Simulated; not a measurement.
# How the magnetic order of CoPd₃ melts

CoPd₃ (space group Pm3̄m, No. 221); a = 3.850 Å. Classical Heisenberg spins (512 of them), simulated by Monte Carlo with exchange couplings computed with PBEsol.

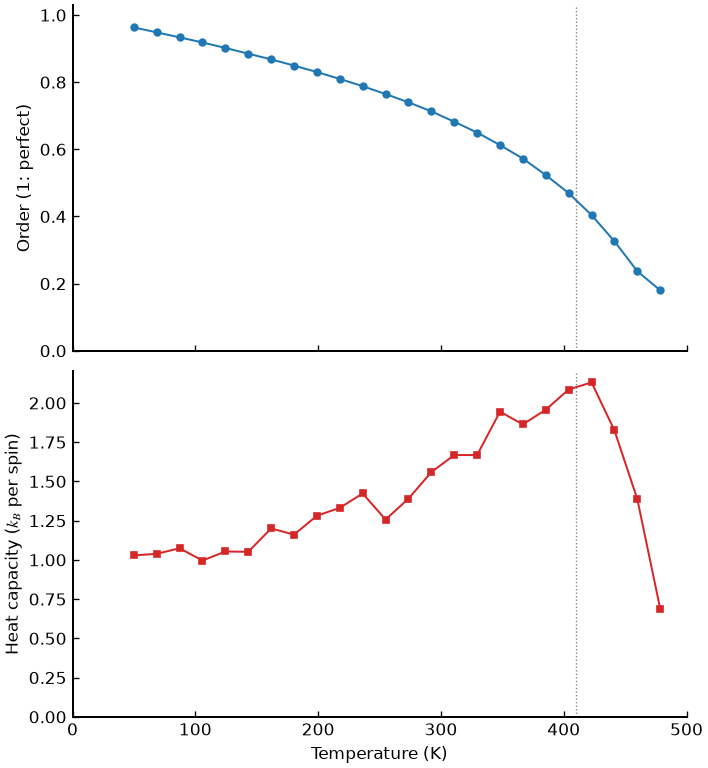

The heat capacity peaks near 410 K, where the ferromagnetic order breaks down. Mean-field theory with the same couplings puts the transition at 483 K, about 20 % higher, because it leaves out the fluctuations of neighbouring spins. Couplings and temperature belong to the order that was computed; the real material may order differently. Above the peak a little order remains because the simulated piece of crystal is finite, and the scatter of the points is statistical. Towards low temperature the heat capacity tends to one k_B per spin, not to zero: the spins are classical vectors.

The structure is taken as given: this run doesn't tell whether it is the form that the compound takes at room conditions.

Measured cost: 4.3 min on 4 threads of Arm Neoverse V1, shared host (SCF, exchange couplings and bands, from a saved state, PBEsol, spin-polarised, CoPd3, 4 atoms, k-mesh 10×10×10, cutoff 420 eV). The earlier runs whose files it reads are not counted.
